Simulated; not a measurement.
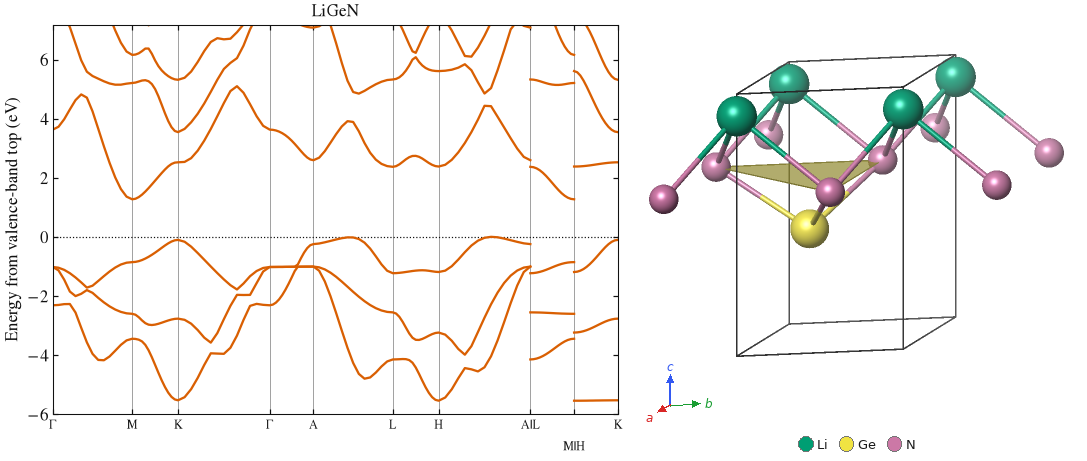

Band structure, beside the structure. Energies are counted from the top of the valence band.

The input:

```
crystal:
  lattice:
    - [3.0134258608, 0.0, 0.0]
    - [-1.5067129304, 2.6097033479, 0.0]
    - [0.0, 0.0, 4.7340469455]
  atoms:
    - { symbol: Li, position: [0.0, 0.0, 0.9153059536] }
    - { symbol: Ge, position: [0.6666666667, 0.3333333333, 0.4360862935] }
    - { symbol: "N", position: [0.3333333333, 0.6666666667, 0.648607753] }
basis:
  ecutwfc: 420
kpoints:
  mp_grid: { grid: [12, 12, 6] }
  band_path:
    path:
      - [[0.0, 0.0, 0.0], [0.5, 0.0, 0.0], [0.33333333, 0.33333333, 0.0], [0.0, 0.0, 0.0], [0.0, 0.0, 0.5], [0.5, 0.0, 0.5], [0.33333333, 0.33333333, 0.5], [0.0, 0.0, 0.5]]
      - [[0.5, 0.0, 0.5], [0.5, 0.0, 0.0]]
      - [[0.33333333, 0.33333333, 0.5], [0.33333333, 0.33333333, 0.0]]
    npoints: 14
hamiltonian:
  xc: pbe
scf:
  occupations: { method: gaussian, width: 0.02 }
  n_extra_bands: 7
output:
  forces: true
  stress: true
  eigenvalues: true
  populations: true
  dos: { projected: true, de: 0.02, nscf_kmesh: { grid: [18, 18, 9] } }
  bader: true
  write_density: true
  write_potential: true
  elf: true
  volumetric_format: npy
```

Run as:
```bash
dft run input.yaml --threads 1 --pin off --max-ram 2560MiB --backend cpu --events-out ev --progress --plain --runs-dir out
```

**Metal, semiconductor or insulator, and what is the gap?**

A semiconductor. The gap along this path is 1.27 eV and indirect, from the valence-band top between H and A to the conduction-band bottom at M; the smallest direct gap is 2.13 eV, at M.

**What are the direct gaps at M, H and L?**

The direct gaps are 2.13 eV at M, 3.57 eV at H and 3.60 eV at L.

**How much do the top valence band and the lowest conduction band disperse along the path?**

The top valence band spans 1.8 eV and the lowest conduction band 3.8 eV.

The structure is an invented one, so it need not be a known or stable phase.

The PBE single point behind this (3 atoms in its input) took 46 s on one thread of Arm Neoverse V1, with a peak memory of 0.37 GiB. The host was shared with other jobs. The program was a development build.
